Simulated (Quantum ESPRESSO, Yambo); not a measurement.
# MoSe2 (R3m): Bethe-Salpeter spectra with Yambo, part 4 of 4

How far does the k mesh set the exciton binding of MoSe2 (R3m)?

Quantum ESPRESSO 7.5 and Yambo 5.3.0; LDA and many-body steps on it, plane waves. Known limits of the many-body steps: not at the basis limit; no spin-orbit coupling; bindings not settled in the k mesh.

So far. Step 16 (Triplet (no exchange term)): The lowest triplet lies at 1.860 eV; without spin-orbit coupling triplets are dark, so no spectrum is read. Step 17 (Empty states on the mesh, 10×10×10 mesh, 46 bands): On this mesh the gap is 1.094 eV.

### 19. k mesh (10×10×10)

This step: Bethe-Salpeter equation on LDA with a scissors shift, plane waves, norm-conserving pseudopotentials.

File bse12.in:

```
optics
bss
bse
em1s
dipoles
rim_cut
RandQpts= 1000000
RandGvec= 1 RL
Chimod= "HARTREE"
BSKmod= "SEX"
BSEmod= "resonant"
BSSmod= "d"
BSENGexx= 20 Ry
BSENGBlk= 4 Ry
% BSEQptR
 1 | 1 |
%
% BSEBands
 30 | 33 |
%
% BEnRange
 0 | 4 | eV
%
% BDmRange
 0.1 | 0.1 | eV
%
BEnSteps= 81
% BLongDir
 1 | 0 | 0 |
%
% BndsRnXs
 23 | 46 |
%
NGsBlkXs= 4 Ry
% LongDrXs
 1 | 1 | 1 |
%
% KfnQP_E
 0.531 | 1.0 | 1.0 |
%
WRbsWF
FFTGvecs= 47 Ry
```

Started as:

```console
> OMP_NUM_THREADS=1 mpirun -n 4 yambo -F bse12.in -J bse12 -C bse12 > bse12.log
```

Output:

```text
 Yambo, version 5.3.0

 [02] CORE Variables Setup
 =========================

  [... cell, symmetries and grids as in the set-up ...]

  [02.05] Energies & Occupations
  ==============================

  [X] === General ===
  [X] Electronic Temperature                        :  0.000000  0.000000 [eV K]
  [X] Bosonic    Temperature                        :  0.000000  0.000000 [eV K]
  [X] Finite Temperature mode                       : no
  [X] El. density                                   :  0.94676E+24 [cm-3]
[...]
[08.01.04] Independent Particles properties @q1
   ===============================================

   ==========================================================

   [BSE] Exchange components :   709
   [BSE] Correlation components :    57   527

    [08.01.05.01] Screened interaction header I/O
    =============================================

    [08.01.05.02] Main kernel loop
    ==============================

    [08.01.05.03] Wave-Function Phases
    ==================================

    [BSE] WF phases found       :  80.29813 [o/o]

   [08.01.06] BSE solver(s) @q1
   ============================

   [08.01.07] Diago Solver @q1
   ===========================

 [11] Game Over & Game summary
```

This step gave:

```
transitions in the window                                      : 4000
direct gap of the transition levels                            : 2.141 eV
lowest state                                                   : 1.912 eV
first strong exciton (over a fiftieth of the strongest listed) : 1.912 eV
binding of the lowest state below the direct gap               : 0.2293 eV
Coulomb term of one mesh cell                                  : 0.08241 eV
```

The lowest state lies at 1.912 eV, 0.229 eV under the direct gap.

The window of bands is narrower than in the first exciton run, so this row is not like for like with it.

The program warns that the window of bands cuts a degenerate level, which breaks the symmetry of states and spectrum.

### 20. Triplet (no exchange term)

bse13.in, as its differences from bse12.in of step 19:

```diff
@@ -12,3 +12,3 @@
 BSSmod= "d"
-BSENGexx= 20 Ry
+BSENGexx= 1 RL
 BSENGBlk= 4 Ry
```

Started as:

```console
> OMP_NUM_THREADS=1 mpirun -n 4 yambo -F bse13.in -J bse13,bse12_W -C bse13 > bse13.log
```

Output:

```text
 Yambo, version 5.3.0

 [02] CORE Variables Setup
 =========================

  [... cell, symmetries and grids as in the set-up ...]

  [02.05] Energies & Occupations
  ==============================

  [X] === General ===
  [X] Electronic Temperature                        :  0.000000  0.000000 [eV K]
  [X] Bosonic    Temperature                        :  0.000000  0.000000 [eV K]
  [X] Finite Temperature mode                       : no
  [X] El. density                                   :  0.94676E+24 [cm-3]
[...]
[06] Dipoles
 ============

  [06.01] Setup: observables and procedures
  =========================================

  [WARNING] [r,Vnl^pseudo] included in position and velocity dipoles.

  [WARNING] In case H contains other non local terms, these are neglected

 [07] Static Dielectric Matrix
 =============================

    [08.01.05.02] Main kernel loop
    ==============================

    [08.01.05.03] Wave-Function Phases
    ==================================

    [BSE] WF phases found       :  80.29813 [o/o]

   [08.01.06] BSE solver(s) @q1
   ============================

   [08.01.07] Diago Solver @q1
   ===========================

 [11] Game Over & Game summary
```

The lowest triplet lies at 1.863 eV; without spin-orbit coupling triplets are dark, so no spectrum is read.

The program warns that the window of bands cuts a degenerate level, which breaks the symmetry of states and spectrum.

### 21. Spectrum in a wider window

File bse14.in:

```
optics
bss
bse
em1s
dipoles
rim_cut
RandQpts= 1000000
RandGvec= 1 RL
Chimod= "HARTREE"
BSKmod= "SEX"
BSEmod= "resonant"
BSSmod= "h"
BSENGexx= 20 Ry
BSENGBlk= 4 Ry
% BSEQptR
 1 | 1 |
%
% BSEBands
 27 | 35 |
%
% BEnRange
 0 | 7 | eV
%
% BDmRange
 0.1 | 0.1 | eV
%
BEnSteps= 141
% BLongDir
 1 | 0 | 0 |
%
% BndsRnXs
 23 | 46 |
%
NGsBlkXs= 4 Ry
% LongDrXs
 1 | 1 | 1 |
%
% KfnQP_E
 0.531 | 1.0 | 1.0 |
%
BSHayTrs= -0.02
FFTGvecs= 47 Ry
```

Started as:

```console
> OMP_NUM_THREADS=1 mpirun -n 4 yambo -F bse14.in -J bse14,bse12_W -C bse14 > bse14.log
```

Output:

```text
 Yambo, version 5.3.0

 [02] CORE Variables Setup
 =========================

  [... cell, symmetries and grids as in the set-up ...]

  [02.05] Energies & Occupations
  ==============================

  [X] === General ===
  [X] Electronic Temperature                        :  0.000000  0.000000 [eV K]
  [X] Bosonic    Temperature                        :  0.000000  0.000000 [eV K]
  [X] Finite Temperature mode                       : no
  [X] El. density                                   :  0.94676E+24 [cm-3]
[...]
============================

   [08.01.07] Haydock Solver in the optics basis @q1 using the hermitian scheme
   ============================================================================

   Accuracy (requested)      : -0.020000 [o/o]

   [WARNING] [EPS_extend] Possible inaccuracy in the EPS prolungation

   [WARNING] [EPS_extend] Possible inaccuracy in the EPS prolungation

   [WARNING] [EPS_extend] Possible inaccuracy in the EPS prolungation

[...]
[WARNING] [EPS_extend] Possible inaccuracy in the EPS prolungation

   [WARNING] [EPS_extend] Possible inaccuracy in the EPS prolungation
   Iterations                :   98

 [11] Game Over & Game summary
```

This step gave:

| Quantity | Value |
| --- | --- |
| transitions in the window | 20000 |
| direct gap of the transition levels | 2.141 eV |

The program warns that the window of bands cuts a degenerate level, which breaks the symmetry of states and spectrum.

### 22. The runs together

| run | mesh | transitions | broadening (eV) | direct gap (eV) | lowest state (eV) | binding (eV) | mesh cell's term (eV) | tallest peak (eV) | height |
| --- | --- | --- | --- | --- | --- | --- | --- | --- | --- |
| excitons | 4×4×4 | 1280 | 0.1 | 2.627 | 2.266 | 0.361 | 0.241 | 2.60 | 39.8 |
| triplet (no exchange term) | 4×4×4 | 1280 | 0.1 | 2.627 | 2.178 | 0.449 | 0.241 | - | - |
| k mesh (6×6×6) | 6×6×6 | 3456 | 0.1 | 1.936 | 1.619 | 0.317 | 0.132 | 3.15 | 34.0 |
| triplet (no exchange term) | 6×6×6 | 3456 | 0.1 | 1.936 | 1.578 | 0.359 | 0.132 | - | - |
| k mesh (8×8×8) | 8×8×8 | 3072 | 0.1 | 2.196 | 1.919 | 0.277 | 0.102 | 2.80 | 27.0 |
| triplet (no exchange term) | 8×8×8 | 3072 | 0.1 | 2.196 | 1.860 | 0.336 | 0.102 | - | - |
| k mesh (10×10×10) | 10×10×10 | 4000 | 0.1 | 2.141 | 1.912 | 0.229 | 0.082 | 3.00 | 25.8 |
| triplet (no exchange term) | 10×10×10 | 4000 | 0.1 | 2.141 | 1.863 | 0.279 | 0.082 | - | - |
| spectrum in a wider window | 10×10×10 | 20000 | 0.1 | 2.141 | - | - | - | 2.95 | 35.6 |

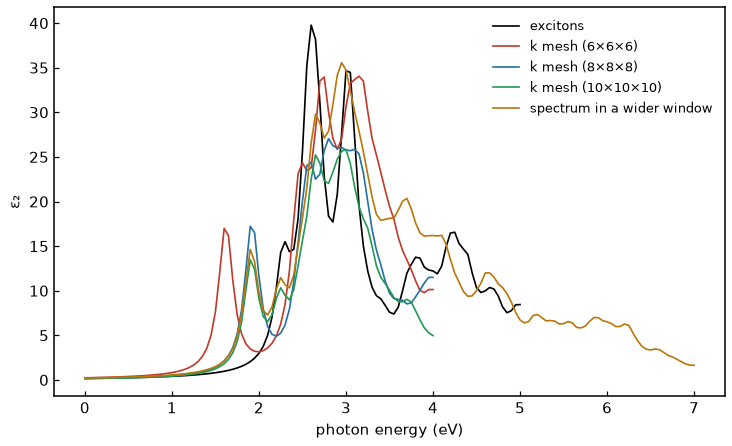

The spectra of the runs.

### 23. Outcome

```json
{"excitons": "lowest state 2.266 eV (not settled in the k mesh)", "triplet (no exchange term)": "lowest state 1.863 eV", "k mesh (6×6×6)": "lowest state 1.619 eV", "k mesh (8×8×8)": "lowest state 1.919 eV", "k mesh (10×10×10)": "lowest state 1.912 eV", "spectrum in a wider window": "tallest peak 3.0 eV"}
```

On the 4×4×4 mesh the lowest exciton lies at 2.266 eV, 0.361 eV below the direct gap; one cell of the mesh carries a screened Coulomb term of 0.24 eV by a cubic estimate, rough for this lattice, so this binding is not shown settled. Triplet (no exchange term), against «excitons (4×4×4)»: the lowest state moves by −0.088 eV (keys changed: BSENGexx). Triplets are dark. k mesh (6×6×6), against «excitons (4×4×4)»: the lowest state moves by −0.647 eV (keys changed: BSEBands, BEnSteps, BEnRange, the mesh and the band window). Triplet (no exchange term), against «k mesh (6×6×6)»: the lowest state moves by −0.041 eV (keys changed: BSENGexx). Triplets are dark. k mesh (8×8×8), against «k mesh (6×6×6)»: the lowest state moves by +0.300 eV (keys changed: BSEBands, the mesh and the band window). Triplet (no exchange term), against «k mesh (8×8×8)»: the lowest state moves by −0.059 eV (keys changed: BSENGexx). Triplets are dark. k mesh (10×10×10), against «k mesh (8×8×8)»: the lowest state moves by −0.007 eV (keys changed: BSEBands, the mesh and the band window). Triplet (no exchange term), against «k mesh (10×10×10)»: the lowest state moves by −0.049 eV (keys changed: BSENGexx). Triplets are dark. Spectrum in a wider window, against «k mesh (10×10×10)»: the tallest peak goes from 3.00 eV to 2.95 eV (keys changed: BSEBands, BSSmod, BEnSteps, BSHayTrs, BEnRange and the band window). A rigid shift treats all transitions alike. In the G0W0 table the openings from the upper filled bands to the empty bands at the same k run from +0.53 to +0.92 eV (median +0.71), where the shift is +0.53 eV, so peaks stand off by such differences. Lines within a few meV of each other can be one level split by numerical noise, or distinct levels. Screening is static and electronic alone, and only transitions inside the band window count. The many-body steps are scalar-relativistic: spin-orbit coupling is not in them.

[Paths, hosts, dates, memory and timing lines, banners, echoed tables and standing remarks are left out of the program output.]

[Logs are printed without paths, hosts, clocks, repeated set-up lines and the standing remarks that a program may print on its own settings, such as how far it seeks lower states.]

[Runs of the session that timed out or met a known fault of the program may be left out.]

[Hosts, paths, dates, database ids (printed as entryN), source tags and the programs' standing remarks are cut or masked in the printed files.]
